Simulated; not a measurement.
# Charge states of V_O(2) in ZnP₂O₆

An O vacancy (V_O(2)) in ZnP₂O₆ (C2/c), in a supercell of 72 atoms. The energies are PBEsol results of an electronic-structure code. The number in brackets tells inequivalent sites apart, in the order of the run's input. Formation energies are given with chemical potentials of the pure elements. For O this is the O-rich limit, where the defect costs the most; other conditions shift all charge states alike. The solid line is the lowest formation energy, dotted lines continue each charge state, and the slope is the charge.

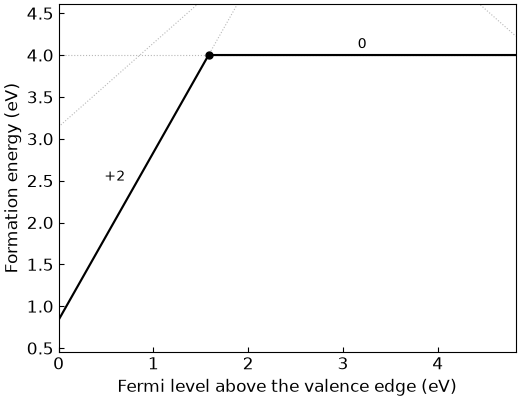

From the valence edge to the conduction edge the lowest charge state goes +2 → 0. The transition level is ε(+2/0) = 1.58 eV above the valence edge. +1 is never the lowest state: the defect goes from +2 straight to 0, which is called negative-U behaviour.

Charge states from +2 to −1 were run. Charged states carry corrections for the periodic images and the potential's zero, of up to 0.44 eV. PBEsol gives a gap of 4.82 eV, probably less than the measured one, and it can misplace deep levels by an eV or more. The host's structure is taken as given; whether ZnP₂O₆ has it at room conditions isn't tested.

Unless a measurement is named, the values are calculated.

Wall times in the study that this comes from, which may hold more runs than are used here, all on 4 threads of Arm Neoverse V1, shared host:

| run | level | formula | atoms | charge | k-mesh | cutoff | runs | wall time |
| --- | --- | --- | --- | --- | --- | --- | --- | --- |
| cell relaxation | PBEsol | ZnP2O6 | 18 | 0 | 5×5×6 | 420 eV | 1 | 2.2 min |
| DFPT phonons | PBEsol | ZnP2O6 | 18 | 0 | 4×4×5 | 420 eV | 1 | 12 min |
| relaxation of atoms | PBEsol, spin-polarised | Zn8P16O47 | 71 | -1 | 1×1×1 | 420 eV | 1 | 5.7 min |
| relaxation of atoms | PBEsol | Zn8P16O47 | 71 | 0 | 1×1×1 | 420 eV | 1 | 2.4 min |
| relaxation of atoms | PBEsol, spin-polarised | Zn8P16O47 | 71 | +1 | 1×1×1 | 420 eV | 1 | 3.7 min |
| relaxation of atoms | PBEsol | Zn8P16O47 | 71 | +2 | 1×1×1 | 420 eV | 1 | 3.8 min |
| relaxation of atoms | PBEsol | ZnP2O6 | 36 | 0 | 1×1×2 | 420 eV | 1 | 10 s |
| SCF and bands | PBEsol | ZnP2O6 | 18 | 0 | 5×5×6 | 420 eV | 2 | 75 to 76 s each |
| SCF and fields at the nuclei, from a saved state | PBEsol, spin-polarised | Zn8P16O47 | 71 | -1 | 2×2×2 | 420 eV | 1 | 3.9 min |
| SCF, from a saved state | PBEsol | Zn8P16O47 | 71 | 0 | 2×2×2 | 420 eV | 4 | 1.7 to 1.8 min each |
| SCF and fields at the nuclei, from a saved state | PBEsol, spin-polarised | Zn8P16O47 | 71 | +1 | 2×2×2 | 420 eV | 1 | 3.8 min |
| SCF, from a saved state | PBEsol | Zn8P16O47 | 71 | +2 | 2×2×2 | 420 eV | 1 | 1.8 min |
| SCF | PBEsol | ZnP2O6 | 36 | 0 | 2×2×4 | 420 eV | 1 | 27 s |
| place-levels (post-processing) | PBEsol | Zn8P16O47 | 71 | 0 | – | – | 1 | 0.56 s |

Each time is that of one step. Some steps read the files of earlier runs, which need not all be listed here.
